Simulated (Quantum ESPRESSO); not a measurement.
## CaMn2P2: orders under uniaxial strain

Wanted: the trend of the moments of CaMn2P2 with uniaxial strain.

Main program and level: Quantum ESPRESSO 7.5; PBEsol; plane waves with GBRV 1.5 PBEsol potentials, no spin-orbit coupling.

## Step 1: The structure

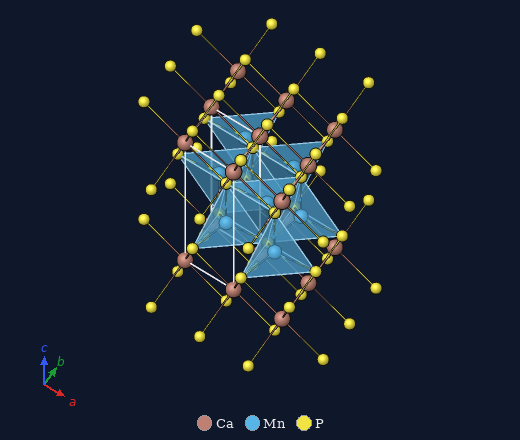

The cell as given, from a free direction (calcium pink, manganese blue, phosphorus yellow). 2×2×1 cells are drawn. Some periodic images of atoms are drawn too.

As a file:

```cif
data_structure
_symmetry_space_group_name_H-M 'P-3m1'
_symmetry_Int_Tables_number 164
_cell_length_a 3.7946
_cell_length_b 3.7946
_cell_length_c 6.7817
_cell_angle_alpha 90.000
_cell_angle_beta 90.000
_cell_angle_gamma 120.000
_cell_volume 84.57
loop_
_atom_site_label
_atom_site_type_symbol
_atom_site_symmetry_multiplicity
_atom_site_Wyckoff_symbol
_atom_site_fract_x
_atom_site_fract_y
_atom_site_fract_z
_atom_site_occupancy
Ca1 Ca 1 a 0.00000 0.00000 0.00000 1
Mn1 Mn 2 d 0.33333 0.66667 0.61665 1
P1 P 2 d 0.66667 0.33333 0.71801 1
```

The cell comes from Materials Project 2023-11-01, a database of computed structures, and need not be the stable phase.

## Step 2: Factor along z 0.94, ferro ++

Lengths along Cartesian z scale by the factor. Atoms keep their fractional places. Seeded atoms are those given a starting moment.

Input file pw.in:

```
&CONTROL
  calculation = 'scf'
  prefix = 'pwscf'
  outdir = './tmp'
  pseudo_dir = './pseudo'
  disk_io = 'nowf'
  tprnfor = .true.
  tstress = .true.
/
&SYSTEM
  ibrav = 0
  nat = 5
  ntyp = 3
  ecutwfc = 40
  ecutrho = 280
  nbnd = 38
  occupations = 'smearing'
  smearing = 'fd'
  degauss = 0.00734986
  nspin = 2
  starting_magnetization(1) = 0
  starting_magnetization(2) = 0.2333
  starting_magnetization(3) = 0
/
&ELECTRONS
  conv_thr = 1d-08
  electron_maxstep = 150
  mixing_beta = 0.3
/
ATOMIC_SPECIES
Ca     40.0780 ca_pbesol_v1.uspp.F.UPF
Mn     54.9380 mn_pbesol_v1.5.uspp.F.UPF
P      30.9738 p_pbesol_v1.5.uspp.F.UPF
CELL_PARAMETERS bohr
   7.1706691997    0.0000000000    0.0000000000
  -3.5853345998    6.2099816891    0.0000000000
   0.0000000000    0.0000000000   12.0467004789
ATOMIC_POSITIONS crystal
Ca      0.0000000000    0.0000000000    0.0000000000
Mn      0.3333333300    0.6666666700    0.6166500000
Mn      0.6666666700    0.3333333300    0.3833500000
P       0.6666666700    0.3333333300    0.7180050000
P       0.3333333300    0.6666666700    0.2819950000
K_POINTS automatic
8 8 4 0 0 0
```

Launch:

```bash
OMP_NUM_THREADS=1 mpirun -n 2 pw.x -nk 2 -in pw.in > pw.out
```

What it wrote:

```text
Program PWSCF v.7.5 starts

     Message from routine setup:
     using ibrav=0 with symmetry is DISCOURAGED, use correct ibrav instead

     K-points division:     npool     =       2
     Subspace diagonalization in iterative solution of the eigenvalue problem:

     bravais-lattice index     =            0
     lattice parameter (alat)  =       7.1707  a.u.
     unit-cell volume          =     536.4363 (a.u.)^3
     number of atoms/cell      =            5
     number of atomic types    =            3
     number of electrons       =        50.00
     number of Kohn-Sham states=           38
     kinetic-energy cutoff     =      40.0000  Ry
     charge density cutoff     =     280.0000  Ry
     scf convergence threshold =      1.0E-08
     mixing beta               =       0.3000
     number of iterations used =            8  plain     mixing
     Exchange-correlation= SLA  PW   PSX  PSC
                           (   1   4  10   8   0   0   0)

     celldm(1)=   7.170669  celldm(2)=   0.000000  celldm(3)=   0.000000
     celldm(4)=   0.000000  celldm(5)=   0.000000  celldm(6)=   0.000000

     crystal axes: (cart. coord. in units of alat)
               a(1) = (   1.000000   0.000000   0.000000 )
               a(2) = (  -0.500000   0.866025   0.000000 )
               a(3) = (   0.000000   0.000000   1.679997 )

     reciprocal axes: (cart. coord. in units 2 pi/alat)
               b(1) = (  1.000000  0.577350 -0.000000 )
               b(2) = (  0.000000  1.154701  0.000000 )
               b(3) = (  0.000000 -0.000000  0.595239 )

     PseudoPot. # 1 for Ca read from file:
     ca_pbesol_v1.uspp.F.UPF
     Pseudo is Ultrasoft + core correction, Zval = 10.0

     PseudoPot. # 2 for Mn read from file:
     mn_pbesol_v1.5.uspp.F.UPF
     Pseudo is Ultrasoft + core correction, Zval = 15.0

     PseudoPot. # 3 for P  read from file:
     p_pbesol_v1.5.uspp.F.UPF
     Pseudo is Ultrasoft + core correction, Zval =  5.0

     atomic species   valence    mass     pseudopotential
     Ca               10.00    40.07800     Ca( 1.00)
     Mn               15.00    54.93800     Mn( 1.00)
     P                 5.00    30.97380     P ( 1.00)

     Starting magnetic structure
     atomic species   magnetization
     Ca              0.000
     Mn              0.233
     P               0.000

     12 Sym. Ops., with inversion, found

   Cartesian axes

     site n.     atom                  positions (alat units)
         1        Ca     tau(   1) = (   0.0000000   0.0000000   0.0000000  )
         2        Mn     tau(   2) = (  -0.0000000   0.5773503   1.0359700  )
         3        Mn     tau(   3) = (   0.5000000   0.2886751   0.6440267  )
         4        P      tau(   4) = (   0.5000000   0.2886751   1.2062460  )
         5        P      tau(   5) = (  -0.0000000   0.5773503   0.4737507  )

     number of k points=    35  Fermi-Dirac smearing, width (Ry)=  0.0073
                       cart. coord. in units 2pi/alat
        k(    1) = (   0.0000000   0.0000000   0.0000000), wk =   0.0039062
        k(    2) = (   0.0000000   0.0000000   0.1488098), wk =   0.0078125
        k(    3) = (   0.0000000   0.0000000  -0.2976196), wk =   0.0039062
        k(    4) = (   0.0000000   0.1443376   0.0000000), wk =   0.0234375
        k(    5) = (   0.0000000   0.1443376   0.1488098), wk =   0.0234375
        [... 30 further k-points ...]

     Dense  grid:    42347 G-vectors     FFT dimensions: (  40,  40,  72)

     Smooth grid:    18379 G-vectors     FFT dimensions: (  30,  30,  50)

     Check: negative core charge=   -0.000032
     Generating pointlists ...
     new r_m :   0.3081 (alat units)  2.2091 (a.u.) for type    1
     new r_m :   0.2319 (alat units)  1.6630 (a.u.) for type    2
     new r_m :   0.2319 (alat units)  1.6630 (a.u.) for type    3

     Initial potential from superposition of free atoms

     starting charge      48.9944, renormalised to      50.0000
     Starting wfcs are   44 randomized atomic wfcs

     Self-consistent Calculation

     iteration #  1     ecut=    40.00 Ry     beta= 0.30
     Davidson diagonalization with overlap
     ethr =  1.00E-02,  avg # of iterations =  3.6

     total energy              =    -527.69414818 Ry
     estimated scf accuracy    <       1.96027742 Ry

     total magnetization       =     4.00 Bohr mag/cell
     absolute magnetization    =     4.49 Bohr mag/cell

     iteration #  2     ecut=    40.00 Ry     beta= 0.30
     Davidson diagonalization with overlap
     ethr =  3.92E-03,  avg # of iterations =  2.5

     total energy              =    -527.87524362 Ry
     estimated scf accuracy    <       2.34926239 Ry

     total magnetization       =     4.03 Bohr mag/cell
     absolute magnetization    =     4.59 Bohr mag/cell

     [... further iterations left out ...]

     iteration # 15     ecut=    40.00 Ry     beta= 0.30
     Davidson diagonalization with overlap
     ethr =  2.30E-11,  avg # of iterations =  4.5

     total energy              =    -528.21679868 Ry
     estimated scf accuracy    <       0.00000001 Ry

     total magnetization       =     3.10 Bohr mag/cell
     absolute magnetization    =     3.57 Bohr mag/cell

     iteration # 16     ecut=    40.00 Ry     beta= 0.30
     Davidson diagonalization with overlap
     ethr =  2.16E-11,  avg # of iterations =  1.5

     Magnetic moment per site  (integrated on atomic sphere of radius R)
     atom   1 (R=0.308)  charge=  8.3341  magn= -0.0117
     atom   2 (R=0.232)  charge= 12.5603  magn=  1.4695
     atom   3 (R=0.232)  charge= 12.5603  magn=  1.4695
     atom   4 (R=0.232)  charge=  2.3421  magn= -0.0592
     atom   5 (R=0.232)  charge=  2.3421  magn= -0.0592

     End of self-consistent calculation

     [... lines left out ...]
     the Fermi energy is    11.6742 ev

!    total energy              =    -528.21679869 Ry
     estimated scf accuracy    <          3.5E-09 Ry
     smearing contrib. (-TS)   =      -0.00878994 Ry
     internal energy E=F+TS    =    -528.20800875 Ry

     The total energy is F=E-TS. E is the sum of the following terms:
     one-electron contribution =    -326.32757213 Ry
     hartree contribution      =     183.16030912 Ry
     xc contribution           =     -76.52519395 Ry
     ewald contribution        =    -308.51555180 Ry

     total magnetization       =     3.10 Bohr mag/cell
     absolute magnetization    =     3.57 Bohr mag/cell

     convergence has been achieved in  16 iterations

     Forces acting on atoms (cartesian axes, Ry/au):

     atom    1 type  1   force =     0.00000000   -0.00000000    0.00000000
     atom    2 type  2   force =    -0.00000000    0.00000000    0.03906003
     atom    3 type  2   force =     0.00000000   -0.00000000   -0.03906003
     atom    4 type  3   force =     0.00000000    0.00000000    0.02030386
     atom    5 type  3   force =     0.00000000    0.00000000   -0.02030386

     Total force =     0.062256     Total SCF correction =     0.000132

     Computing stress (Cartesian axis) and pressure

          total   stress  (Ry/bohr**3)                   (kbar)     P=       19.76
  -0.00018267   0.00000000   0.00000000          -26.87        0.00        0.00
   0.00000000  -0.00018267   0.00000000            0.00      -26.87        0.00
   0.00000000   0.00000000   0.00076824            0.00        0.00      113.01

=------------------------------------------------------------------------------=
   JOB DONE.
=------------------------------------------------------------------------------=
```

It took 67 s on 2 MPI ranks of Intel Xeon 6975P-C (Granite Rapids), shared host; peak memory 0.39 GiB; 2.2 min of CPU time.

Spin moment in the atom's sphere by atom:

| atom | spin moment in the atom's sphere (μB) |
| --- | --- |
| Ca1 | -0.01 |
| Mn2 | 1.47 |
| Mn3 | 1.47 |
| P4 | -0.06 |
| P5 | -0.06 |

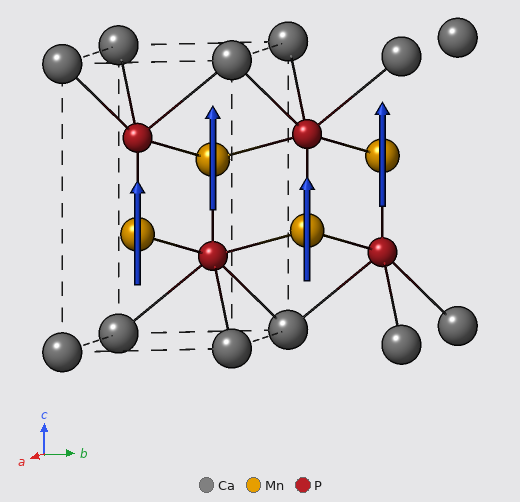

Spin moment in the atom's sphere as arrows, the longest 1.47 μB. Up and down stand for the sign. Arrows give size and sign along the axis of quantisation, drawn up and down the page. Bonds to atoms that aren't drawn are left out. 1×2×1 cells are drawn. Some periodic images of atoms are drawn too.

Read from the output:

```yaml
smearing_term_ts: 0.1196 eV
pressure: 1.976 GPa
magnetization: 3.1 μB
absolute_magnetization: 3.575 μB
final_state: ferromagnetic
```

## Step 3: Factor along z 0.94, antiferro +-

Edit pw.in of step 2 so:

```diff
@@ -12,6 +12,6 @@
   nat = 5
-  ntyp = 3
+  ntyp = 4
   ecutwfc = 40
   ecutrho = 280
-  nbnd = 38
+  nbnd = 34
   occupations = 'smearing'
@@ -22,3 +22,4 @@
   starting_magnetization(2) = 0.2333
-  starting_magnetization(3) = 0
+  starting_magnetization(3) = -0.2333
+  starting_magnetization(4) = 0
 /
@@ -31,3 +32,4 @@
 Ca     40.0780 ca_pbesol_v1.uspp.F.UPF
-Mn     54.9380 mn_pbesol_v1.5.uspp.F.UPF
+Mn1    54.9380 mn_pbesol_v1.5.uspp.F.UPF
+Mn2    54.9380 mn_pbesol_v1.5.uspp.F.UPF
 P      30.9738 p_pbesol_v1.5.uspp.F.UPF
@@ -39,4 +41,4 @@
 Ca      0.0000000000    0.0000000000    0.0000000000
-Mn      0.3333333300    0.6666666700    0.6166500000
-Mn      0.6666666700    0.3333333300    0.3833500000
+Mn1     0.3333333300    0.6666666700    0.6166500000
+Mn2     0.6666666700    0.3333333300    0.3833500000
 P       0.6666666700    0.3333333300    0.7180050000
```

What it wrote:

```text
     [... lines left out ...]
Program PWSCF v.7.5 starts
     [... lines left out ...]
     number of atoms/cell      =            5
     [... lines left out ...]
     number of electrons       =        50.00
     number of Kohn-Sham states=           34
     kinetic-energy cutoff     =      40.0000  Ry
     charge density cutoff     =     280.0000  Ry
     scf convergence threshold =      1.0E-08
     [... lines left out ...]
      6 Sym. Ops. (no inversion) found
     [... lines left out ...]
     number of k points=    35  Fermi-Dirac smearing, width (Ry)=  0.0073
     [... lines left out ...]
     iteration # 18     ecut=    40.00 Ry     beta= 0.30
     [... lines left out ...]
     Magnetic moment per site  (integrated on atomic sphere of radius R)
     atom   1 (R=0.308)  charge=  8.3313  magn= -0.0000
     atom   2 (R=0.232)  charge= 12.5587  magn=  1.7998
     atom   3 (R=0.232)  charge= 12.5587  magn= -1.7997
     atom   4 (R=0.232)  charge=  2.3529  magn= -0.0200
     atom   5 (R=0.232)  charge=  2.3529  magn=  0.0199
     [... lines left out ...]
     the Fermi energy is    11.6538 ev
!    total energy              =    -528.21860103 Ry
     estimated scf accuracy    <          7.0E-09 Ry
     smearing contrib. (-TS)   =      -0.00889499 Ry
     [... lines left out ...]
     total magnetization       =     0.00 Bohr mag/cell
     absolute magnetization    =     4.37 Bohr mag/cell
     convergence has been achieved in  18 iterations
     [... lines left out ...]
     Total force =     0.047299     Total SCF correction =     0.000056
     [... lines left out ...]
          total   stress  (Ry/bohr**3)                   (kbar)     P=       46.50
     [... lines left out ...]
```

Wall time 82 s (2 MPI ranks); peak memory 0.39 GiB; 2.7 min of CPU time.

Spin moment in the atom's sphere by atom:

| atom | spin moment in the atom's sphere (μB) |
| --- | --- |
| Ca1 | 0.00 |
| Mn2 | 1.80 |
| Mn3 | -1.80 |
| P4 | -0.02 |
| P5 | 0.02 |

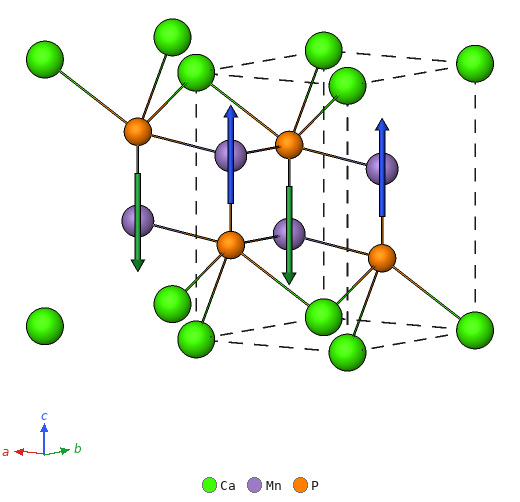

Spin moment in the atom's sphere as arrows, the longest 1.80 μB. Up and down stand for the sign. Arrows give size and sign along the axis of quantisation, drawn up and down the page. The two directions have two colours. Bonds to atoms that aren't drawn are left out. 2×1×1 cells are drawn. Some periodic images of atoms are drawn too.

Read from the output:

| Item | Value |
| --- | --- |
| smearing term TS | 0.1210 eV |
| pressure | 4.650 GPa |
| magnetization | 0 μB |
| absolute magnetization | 4.374 μB |
| final state | antiferromagnetic |

## Step 4: Factor along z 0.94, no spin polarisation

Input file pw.in:

```
&CONTROL
  calculation = 'scf'
  prefix = 'pwscf'
  outdir = './tmp'
  pseudo_dir = './pseudo'
  disk_io = 'nowf'
  tprnfor = .true.
  tstress = .true.
/
&SYSTEM
  ibrav = 0
  nat = 5
  ntyp = 3
  ecutwfc = 40
  ecutrho = 280
  nbnd = 34
  occupations = 'smearing'
  smearing = 'fd'
  degauss = 0.00734986
/
&ELECTRONS
  conv_thr = 1d-08
  electron_maxstep = 150
  mixing_beta = 0.3
/
ATOMIC_SPECIES
Ca     40.0780 ca_pbesol_v1.uspp.F.UPF
Mn     54.9380 mn_pbesol_v1.5.uspp.F.UPF
P      30.9738 p_pbesol_v1.5.uspp.F.UPF
CELL_PARAMETERS bohr
   7.1706691997    0.0000000000    0.0000000000
  -3.5853345998    6.2099816891    0.0000000000
   0.0000000000    0.0000000000   12.0467004789
ATOMIC_POSITIONS crystal
Ca      0.0000000000    0.0000000000    0.0000000000
Mn      0.3333333300    0.6666666700    0.6166500000
Mn      0.6666666700    0.3333333300    0.3833500000
P       0.6666666700    0.3333333300    0.7180050000
P       0.3333333300    0.6666666700    0.2819950000
K_POINTS automatic
8 8 4 0 0 0
```

What it wrote:

```text
     [... lines left out ...]
Program PWSCF v.7.5 starts
     [... lines left out ...]
     number of atoms/cell      =            5
     [... lines left out ...]
     number of electrons       =        50.00
     number of Kohn-Sham states=           34
     kinetic-energy cutoff     =      40.0000  Ry
     charge density cutoff     =     280.0000  Ry
     scf convergence threshold =      1.0E-08
     [... lines left out ...]
     12 Sym. Ops., with inversion, found
     [... lines left out ...]
     number of k points=    35  Fermi-Dirac smearing, width (Ry)=  0.0073
     [... lines left out ...]
     iteration # 12     ecut=    40.00 Ry     beta= 0.30
     [... lines left out ...]
     the Fermi energy is    11.5434 ev
!    total energy              =    -528.20561485 Ry
     estimated scf accuracy    <          4.2E-09 Ry
     smearing contrib. (-TS)   =      -0.01381679 Ry
     [... lines left out ...]
     convergence has been achieved in  12 iterations
     [... lines left out ...]
     Total force =     0.030262     Total SCF correction =     0.000222
     [... lines left out ...]
          total   stress  (Ry/bohr**3)                   (kbar)     P=      -15.69
     [... lines left out ...]
```

Run time: 29 s. Hardware: 2 MPI ranks; peak memory 0.31 GiB.

Numbers from this step:

```yaml
smearing_term_ts: 0.1880 eV
pressure: -1.569 GPa
final_state: non-magnetic (no spin polarisation)
```

## Step 5: Factor along z 1.06, ferro ++

Edit pw.in of step 4 so:

```diff
@@ -15,3 +15,3 @@
   ecutrho = 280
-  nbnd = 34
+  nbnd = 38
   occupations = 'smearing'
@@ -19,2 +19,6 @@
   degauss = 0.00734986
+  nspin = 2
+  starting_magnetization(1) = 0
+  starting_magnetization(2) = 0.2333
+  starting_magnetization(3) = 0
 /
@@ -32,3 +36,3 @@
   -3.5853345998    6.2099816891    0.0000000000
-   0.0000000000    0.0000000000   12.0467004789
+   0.0000000000    0.0000000000   13.5845771358
 ATOMIC_POSITIONS crystal
```

What it wrote:

```text
     [... lines left out ...]
Program PWSCF v.7.5 starts
     [... lines left out ...]
     number of atoms/cell      =            5
     [... lines left out ...]
     number of electrons       =        50.00
     number of Kohn-Sham states=           38
     kinetic-energy cutoff     =      40.0000  Ry
     charge density cutoff     =     280.0000  Ry
     scf convergence threshold =      1.0E-08
     [... lines left out ...]
     12 Sym. Ops., with inversion, found
     [... lines left out ...]
     number of k points=    35  Fermi-Dirac smearing, width (Ry)=  0.0073
     [... lines left out ...]
     iteration # 14     ecut=    40.00 Ry     beta= 0.30
     [... lines left out ...]
     Magnetic moment per site  (integrated on atomic sphere of radius R)
     atom   1 (R=0.324)  charge=  8.3806  magn=  0.0053
     atom   2 (R=0.251)  charge= 12.9026  magn=  2.0671
     atom   3 (R=0.251)  charge= 12.9026  magn=  2.0671
     atom   4 (R=0.251)  charge=  2.7464  magn= -0.0815
     atom   5 (R=0.251)  charge=  2.7464  magn= -0.0815
     [... lines left out ...]
     the Fermi energy is    10.2045 ev
!    total energy              =    -528.19858903 Ry
     estimated scf accuracy    <          8.2E-09 Ry
     smearing contrib. (-TS)   =      -0.00875410 Ry
     [... lines left out ...]
     total magnetization       =     4.31 Bohr mag/cell
     absolute magnetization    =     4.84 Bohr mag/cell
     convergence has been achieved in  14 iterations
     [... lines left out ...]
     Total force =     0.051561     Total SCF correction =     0.000308
     [... lines left out ...]
          total   stress  (Ry/bohr**3)                   (kbar)     P=      -90.25
     [... lines left out ...]
```

Run time: 73 s. Hardware: 2 MPI ranks; peak memory 0.42 GiB; 2.4 min of CPU time.

This step gave:

```yaml
smearing_term_ts: 0.1191 eV
pressure: -9.025 GPa
magnetization: 4.314 μB
absolute_magnetization: 4.843 μB
final_state: ferromagnetic
largest_moment: 2.067 μB
```

[end of part 1 of 2]

[Logs and program files are shortened in this print: banners, set-up blocks, solver, clock and traceback lines can be left out without a mark of their own.]

[Logs are printed without paths, hosts, clocks, repeated set-up lines and the standing remarks that a program may print on its own settings, such as how far it seeks lower states.]

[Hosts, paths, dates, database ids (printed as entryN), source tags and the programs' standing remarks are cut or masked in the printed files.]

[Where a cell is said to come from a database of computed structures, the database is the Materials Project.]
